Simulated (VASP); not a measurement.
# A VASP study of MnO2 (PBE + U): structure first, properties next, part 7 of 9

Wanted: the relaxed cell of MnO2 and its properties. The start is a computed cell from the Materials Project.

VASP 6.6.1, plane waves and PAW; the level of theory is named at each step.

Still holding for the runs below: The magnetic state follows from one typed start and may not be the lowest. Experiment finds antiferromagnetic order in this phase (below 92.7 K, arxiv:2401.02109), so this ferromagnetic run describes another state.

So far. Step 5 (Band structure (PBE + U)): There is no gap at this level; the bands overlap by 0.14 eV. Step 6 (Total and projected DOS (PBE + U)): The finer mesh and the other smearing move the Fermi level by -0.02 eV from the 5×5×7 run, a small shift, which tests the Fermi level alone. Of the states within 0.3 eV of the Fermi level, the largest shares in the PAW spheres are O p 51 % and Mn d 35 %. The rest lies in smaller channels or between the spheres.

## (8) Volume scan with PBE + U, volume scale 0.94

This step: PBE, DFT+U (Mn d 1 eV), spin-polarised from a ferromagnetic start; plane waves and PAW (Mn_pv, O) (VASP 6.6.1).

An equation of state needs energies on both sides of the minimum, all on one mesh and cutoff.

File INCAR:

```
SYSTEM = MnO2
PREC = Accurate
ENCUT = 520
EDIFF = 1E-06
NELM = 100
ISMEAR = 0
SIGMA = 0.05
LREAL = .FALSE.
ALGO = Normal
GGA = PE
NBANDS = 34
ISPIN = 2
MAGMOM = 2.799 2.799 0.054 0.054 0.054 0.054
LDAU = .TRUE.
LDAUTYPE = 2
LDAUL = 2 -1
LDAUU = 1 0
LDAUJ = 0 0
LDAUPRINT = 1
LASPH = .TRUE.
LMAXMIX = 4
LORBIT = 11
LWAVE = .FALSE.
LCHARG = .FALSE.
KPAR = 2
ISIF = 2
```

File POSCAR:

```
MnO2
1.0
    4.3606950854      0.0000000000      0.0000000000
    0.0000000000      4.3606950854      0.0000000000
    0.0000000000      0.0000000000      2.8363316693
Mn O
2 4
Direct
    0.5000000000      0.5000000000      0.5000000000
    0.0000000000      0.0000000000      0.0000000000
    0.8055697410      0.1944302590      0.5000000000
    0.6944302590      0.6944302590      0.0000000000
    0.1944302590      0.8055697410      0.5000000000
    0.3055697410      0.3055697410      0.0000000000
```

File KPOINTS:

```
Automatic mesh
0
Gamma
5 5 7
0 0 0
```

Potentials, in the order of the species: Mn_pv and O (PBE family, release 64).

Command:

```console
$ mpirun -np 2 vasp_std
```

The log of the run:

```text
[... set-up lines as in an earlier step ...]
 entering main loop
       N       E                     dE             d eps       ncg     rms          rms(c)
DAV:   1     0.636477120465E+03    0.63648E+03   -0.27774E+04  3328   0.177E+03
DAV:   2    -0.169950092729E+01   -0.63818E+03   -0.58290E+03  3598   0.517E+02
DAV:   3    -0.603878540507E+02   -0.58688E+02   -0.57414E+02  3400   0.169E+02
DAV:   4    -0.615914759343E+02   -0.12036E+01   -0.11997E+01  3462   0.248E+01
DAV:   5    -0.616063701480E+02   -0.14894E-01   -0.14887E-01  3450   0.294E+00    0.465E+01
DAV:   6    -0.536025914572E+02    0.80038E+01   -0.10128E+02  3802   0.106E+02    0.493E+01
DAV:   7    -0.483841655333E+02    0.52184E+01   -0.62382E+01  3446   0.103E+02    0.218E+01
DAV:   8    -0.464732313630E+02    0.19109E+01   -0.57540E+00  3478   0.249E+01    0.840E+00
DAV:   9    -0.460837396635E+02    0.38949E+00   -0.12380E+00  4272   0.133E+01    0.351E+00
DAV:  10    -0.461005694589E+02   -0.16830E-01   -0.25495E-01  3404   0.378E+00    0.183E+00
DAV:  11    -0.461010594609E+02   -0.49000E-03   -0.18102E-02  3426   0.138E+00    0.783E-01
DAV:  12    -0.461003663897E+02    0.69307E-03   -0.31874E-03  3594   0.578E-01    0.258E-01
DAV:  13    -0.460998761984E+02    0.49019E-03   -0.78382E-04  4058   0.376E-01    0.104E-01
DAV:  14    -0.460998618126E+02    0.14386E-04   -0.19817E-04  3690   0.138E-01    0.448E-02
DAV:  15    -0.460998668782E+02   -0.50656E-05   -0.30164E-05  3486   0.632E-02    0.247E-02
DAV:  16    -0.460998667851E+02    0.93141E-07   -0.59688E-06  2878   0.179E-02
   1 F= -.46099867E+02 E0= -.46099797E+02  d E =-.138971E-03  mag=     5.9995
```

The job ended after 38 s (2 MPI ranks of AMD EPYC 7R43, shared host; peak memory 0.37 GiB; 75 s of CPU time).

Parts of OUTCAR (step 8):

```text
   ENCUT  =  520.0 eV  38.22 Ry    6.18 a.u.   8.11  8.11  5.27*2*pi/ulx,y,z

   NELECT =      50.0000    total number of electrons

atom =   1  type =  1  l = 2

 onsite density matrix

spin component  1

  0.6030  0.0000 -0.1973  0.0000  0.0000
  0.0000  0.7151  0.0000 -0.2388  0.0000
 -0.1973  0.0000  0.8256  0.0000  0.0000
  0.0000 -0.2388  0.0000  0.7151  0.0000
  0.0000  0.0000  0.0000  0.0000  0.9667

spin component  2

  0.2687  0.0000  0.1075  0.0000 -0.0000
  0.0000  0.2643  0.0000  0.1102  0.0000
  0.1075  0.0000  0.1666  0.0000  0.0000
  0.0000  0.1102  0.0000  0.2643  0.0000
 -0.0000  0.0000  0.0000  0.0000  0.1629

 occupancies and eigenvectors

  o =  0.0986  v =  0.0000  0.0000  0.0000  0.0000  0.0000 -0.5342  0.0000  0.8453 -0.0000 -0.0000      0.0000  0.0000  0.0000  0.0000  0.0000  0.0000  0.0000  0.0000  0.0000  0.0000
  o =  0.1542  v =  0.0000  0.0000  0.0000  0.0000  0.0000 -0.0000 -0.7071  0.0000  0.7071 -0.0000      0.0000  0.0000  0.0000  0.0000  0.0000  0.0000  0.0000  0.0000  0.0000  0.0000
  o =  0.1629  v =  0.0000  0.0000  0.0000  0.0000  0.0000 -0.0000 -0.0000  0.0000  0.0000  1.0000      0.0000  0.0000  0.0000  0.0000  0.0000  0.0000  0.0000  0.0000  0.0000  0.0000
  o =  0.3366  v =  0.0000  0.0000  0.0000  0.0000  0.0000 -0.8453 -0.0000 -0.5342 -0.0000 -0.0000      0.0000  0.0000  0.0000  0.0000  0.0000  0.0000  0.0000  0.0000  0.0000  0.0000
  o =  0.3745  v =  0.0000  0.0000  0.0000  0.0000  0.0000  0.0000 -0.7071  0.0000 -0.7071  0.0000      0.0000  0.0000  0.0000  0.0000  0.0000  0.0000  0.0000  0.0000  0.0000  0.0000
  o =  0.4763  v =  0.0000 -0.7071  0.0000 -0.7071 -0.0000  0.0000  0.0000  0.0000  0.0000  0.0000      0.0000  0.0000  0.0000  0.0000  0.0000  0.0000  0.0000  0.0000  0.0000  0.0000
  o =  0.4878  v =  0.8635  0.0000  0.5044  0.0000 -0.0000  0.0000  0.0000  0.0000  0.0000  0.0000      0.0000  0.0000  0.0000  0.0000  0.0000  0.0000  0.0000  0.0000  0.0000  0.0000
  o =  0.9408  v = -0.5044  0.0000  0.8635  0.0000 -0.0000  0.0000  0.0000  0.0000  0.0000  0.0000      0.0000  0.0000  0.0000  0.0000  0.0000  0.0000  0.0000  0.0000  0.0000  0.0000
  o =  0.9538  v =  0.0000 -0.7071  0.0000  0.7071 -0.0000  0.0000  0.0000  0.0000  0.0000  0.0000      0.0000  0.0000  0.0000  0.0000  0.0000  0.0000  0.0000  0.0000  0.0000  0.0000
  o =  0.9667  v =  0.0000  0.0000 -0.0000  0.0000 -1.0000  0.0000  0.0000  0.0000  0.0000  0.0000      0.0000  0.0000  0.0000  0.0000  0.0000  0.0000  0.0000  0.0000  0.0000  0.0000

atom =   2  type =  1  l = 2

 onsite density matrix

spin component  1

  0.6030  0.0000  0.1973  0.0000  0.0000
  0.0000  0.7151  0.0000  0.2388  0.0000
  0.1973  0.0000  0.8256  0.0000 -0.0000
  0.0000  0.2388  0.0000  0.7151  0.0000
  0.0000  0.0000 -0.0000  0.0000  0.9667

spin component  2

  0.2687  0.0000 -0.1075  0.0000  0.0000
  0.0000  0.2643  0.0000 -0.1102  0.0000
 -0.1075  0.0000  0.1666  0.0000  0.0000
  0.0000 -0.1102  0.0000  0.2643  0.0000
  0.0000  0.0000  0.0000  0.0000  0.1629

 occupancies and eigenvectors

  o =  0.0986  v =  0.0000  0.0000  0.0000  0.0000  0.0000 -0.5342 -0.0000 -0.8453  0.0000  0.0000      0.0000  0.0000  0.0000  0.0000  0.0000  0.0000  0.0000  0.0000  0.0000  0.0000
  o =  0.1542  v =  0.0000  0.0000  0.0000  0.0000  0.0000  0.0000 -0.7071  0.0000 -0.7071 -0.0000      0.0000  0.0000  0.0000  0.0000  0.0000  0.0000  0.0000  0.0000  0.0000  0.0000
  o =  0.1629  v =  0.0000  0.0000  0.0000  0.0000  0.0000 -0.0000  0.0000 -0.0000  0.0000 -1.0000      0.0000  0.0000  0.0000  0.0000  0.0000  0.0000  0.0000  0.0000  0.0000  0.0000
  o =  0.3366  v =  0.0000  0.0000  0.0000  0.0000  0.0000 -0.8453 -0.0000  0.5342  0.0000  0.0000      0.0000  0.0000  0.0000  0.0000  0.0000  0.0000  0.0000  0.0000  0.0000  0.0000
  o =  0.3745  v =  0.0000  0.0000  0.0000  0.0000  0.0000  0.0000 -0.7071  0.0000  0.7071 -0.0000      0.0000  0.0000  0.0000  0.0000  0.0000  0.0000  0.0000  0.0000  0.0000  0.0000
  o =  0.4763  v =  0.0000 -0.7071 -0.0000  0.7071 -0.0000  0.0000  0.0000  0.0000  0.0000  0.0000      0.0000  0.0000  0.0000  0.0000  0.0000  0.0000  0.0000  0.0000  0.0000  0.0000
  o =  0.4878  v =  0.8635  0.0000 -0.5044 -0.0000 -0.0000  0.0000  0.0000  0.0000  0.0000  0.0000      0.0000  0.0000  0.0000  0.0000  0.0000  0.0000  0.0000  0.0000  0.0000  0.0000
  o =  0.9408  v = -0.5044 -0.0000 -0.8635 -0.0000 -0.0000  0.0000  0.0000  0.0000  0.0000  0.0000      0.0000  0.0000  0.0000  0.0000  0.0000  0.0000  0.0000  0.0000  0.0000  0.0000
  o =  0.9538  v =  0.0000 -0.7071  0.0000 -0.7071 -0.0000  0.0000  0.0000  0.0000  0.0000  0.0000      0.0000  0.0000  0.0000  0.0000  0.0000  0.0000  0.0000  0.0000  0.0000  0.0000
  o =  0.9667  v = -0.0000 -0.0000 -0.0000 -0.0000  1.0000  0.0000  0.0000  0.0000  0.0000  0.0000      0.0000  0.0000  0.0000  0.0000  0.0000  0.0000  0.0000  0.0000  0.0000  0.0000

 E-fermi :   5.6404

 spin component 1
 k-point     1 :       0.0000    0.0000    0.0000
  band No.  band energies     occupation
    ...
     24       4.1013      1.00000
     25       4.5763      1.00000
     26       4.5763      1.00000
     27       5.1536      1.00000
     28       5.3426      1.00000
     29       5.6735      0.17498
     30       8.7136      0.00000
     31       8.7136      0.00000
     32       9.3851      0.00000
     33      13.7432      0.00000
    ...

 k-point     2 :       0.2000    0.0000    0.0000
  band No.  band energies     occupation
    ...
     24       4.2074      1.00000
     25       4.2640      1.00000
     26       4.3896      1.00000
     27       5.0140      1.00000
     28       5.2379      1.00000
     29       6.4320      0.00000
     30       8.6172      0.00000
     31       8.6499      0.00000
     32       9.2034      0.00000
     33      14.2826      0.00000
    ...

  Total        5.1624376      5.1624376      6.4092832     -0.0000000      0.0000000      0.0000000
  in kB      153.3546476    153.3546476    190.3932669     -0.0000000      0.0000000      0.0000000
  external PRESSURE =     165.7008541 kB  Pullay stress =       0.0000000 kB

 POSITION                                       TOTAL-FORCE (eV/Angst)
 -----------------------------------------------------------------------------------
      2.18035      2.18035      1.41817         0.000000      0.000000      0.000000
      0.00000      0.00000      0.00000         0.000000      0.000000      0.000000
      3.51284      0.84785      1.41817        -0.219729      0.219729      0.000000
      3.02820      3.02820      0.00000         0.219729      0.219729      0.000000
      0.84785      3.51284      1.41817         0.219729     -0.219729     -0.000000
      1.33250      1.33250      0.00000        -0.219729     -0.219729     -0.000000
 -----------------------------------------------------------------------------------
    total drift:                               -0.000000     -0.000000     -0.000000

  FREE ENERGIE OF THE ION-ELECTRON SYSTEM (eV)
  ---------------------------------------------------
  free  energy   TOTEN  =       -46.0998667851 eV

  energy  without entropy=      -46.0997278140  energy(sigma->0) =      -46.09979730

 magnetization (x)
# of ion       s       p       d       tot
------------------------------------------
    1        0.018   0.031   2.698   2.746
    2        0.018   0.031   2.698   2.746
    3       -0.000   0.078   0.000   0.078
    4       -0.000   0.078   0.000   0.078
    5       -0.000   0.078   0.000   0.078
    6       -0.000   0.078   0.000   0.078
--------------------------------------------------
tot          0.035   0.372   5.396   5.803

[... 4 parts as in an earlier step ...]

[... 17 further parts left out ...]
```

The gap is read on the k-mesh alone, so it is an upper bound where the band edges lie off the mesh. Direct gaps are counted within one spin. The scan keeps the cell's shape and the fractional positions fixed.

A gap read on the k-mesh alone can miss the band edges.

This step gave:

* bands: 34
* irreducible k-points: 24
* free energy (TOTEN): -46.10 eV
* energy at zero smearing: -46.10 eV
* Fermi energy: 5.640 eV
* pressure: 16.57 GPa
* metallic: no
* valence top at k: 0.4, 0.4, 0
* conduction bottom at k: 0, 0, 0
* least direct gap on the k-mesh, within one spin: 0.3309 eV
* gap on the k-mesh: 0.1002 eV

Spin moment in the PAW sphere by atom:

| atom | spin moment in the PAW sphere (μB) |
| --- | --- |
| Mn1 | 2.75 |
| Mn2 | 2.75 |
| O3 | 0.08 |
| O4 | 0.08 |
| O5 | 0.08 |
| O6 | 0.08 |

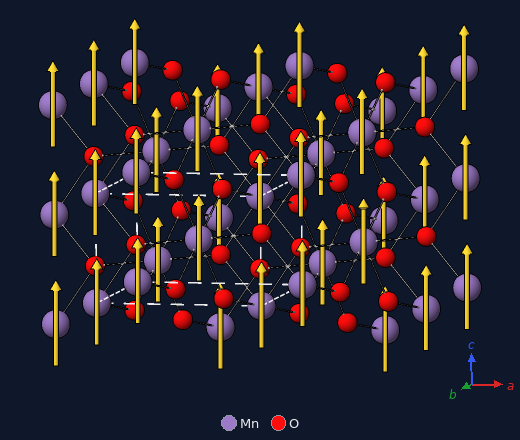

Spin moment in the PAW sphere as arrows, the longest 2.75 μB. Up and down stand for the sign. Arrows give size and sign along the axis of quantisation, drawn up and down the page. 2×2×2 cells are drawn. Some periodic images of atoms are drawn too.

Force by atom:

| atom | x (eV/Å) | y (eV/Å) | z (eV/Å) | size |
| --- | --- | --- | --- | --- |
| Mn1 | 0.000 | 0.000 | 0.000 | 0.000 |
| Mn2 | 0.000 | 0.000 | 0.000 | 0.000 |
| O3 | -0.220 | 0.220 | 0.000 | 0.311 |
| O4 | 0.220 | 0.220 | 0.000 | 0.311 |
| O5 | 0.220 | -0.220 | 0.000 | 0.311 |
| O6 | -0.220 | -0.220 | 0.000 | 0.311 |

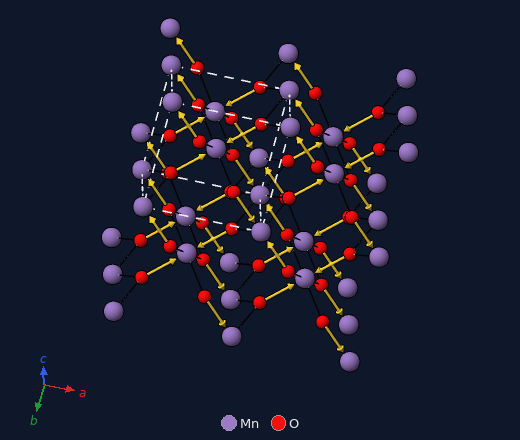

Force as arrows, the longest 0.311 eV/Å. 2×2×2 cells are drawn. Some periodic images of atoms are drawn too.

The pressure here is 16.57 GPa.

(Continued in part 8 of 9.)

[Lines on the potential files, build, host, timing and source positions are cut from VASP's logs without a mark.]

[Logs are printed without paths, hosts, clocks, repeated set-up lines and the standing remarks that a program may print on its own settings, such as how far it seeks lower states.]

[Hosts, paths, dates, database ids (printed as entryN), source tags and the programs' standing remarks are cut or masked in the printed files.]

[A measured line is paired with the nearest computed mode of its activity, which favours agreement.]

[In band tables of VASP the shares of atoms and orbitals are scaled to a sum of 1 inside the atoms' spheres.]
